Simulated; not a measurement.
# Vibrational spectrum of crystalline KI

KI in the cubic space group Fm3̄m, with a = 6.817 Å. The plot shows phonons computed with LDA by linear response on a 4 × 4 × 4 mesh of wavevectors, at the computed lattice constants. Acoustic and optical branches have colours of their own. The density of states is smoothed a little.

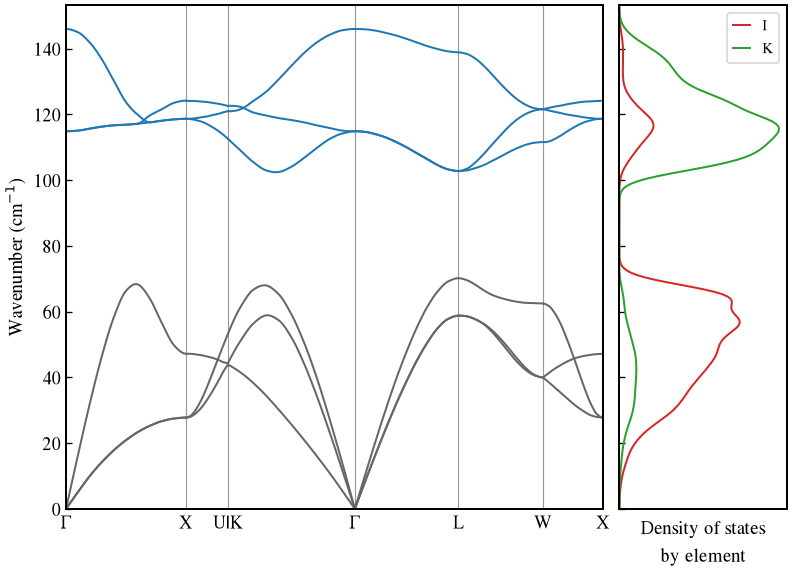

On the lines shown the spectrum ends at 146 cm⁻¹, at Γ. Between 70.2 and 102 cm⁻¹ there are no modes; this gap parts the acoustic from the optical branches. Under the gap I carries about 90 % of the kinetic energy, over it K carries about 90 %. The slopes of the acoustic branches next to Γ give speeds of sound towards X of 1.1 km/s for the two transverse waves and 3.4 km/s for the longitudinal one. Along Γ–X, for example, the two lowest branches coincide: they are the transverse acoustic pair, which reaches 27.8 cm⁻¹ at X. The zero-point energy comes to 15.4 meV per atom. Close to Γ the long-range electric field of the longitudinal optical vibrations matters: towards X the highest mode starts at 146 cm⁻¹, while without that field no zone-centre mode would lie above 115 cm⁻¹.

Run time: 95 s on 4 threads of AMD EPYC 9R14 (Zen 4), shared host (DFPT phonons, LDA, KI, 2 atoms, k-mesh 8×8×8, cutoff 420 eV, q-mesh 4×4×4).
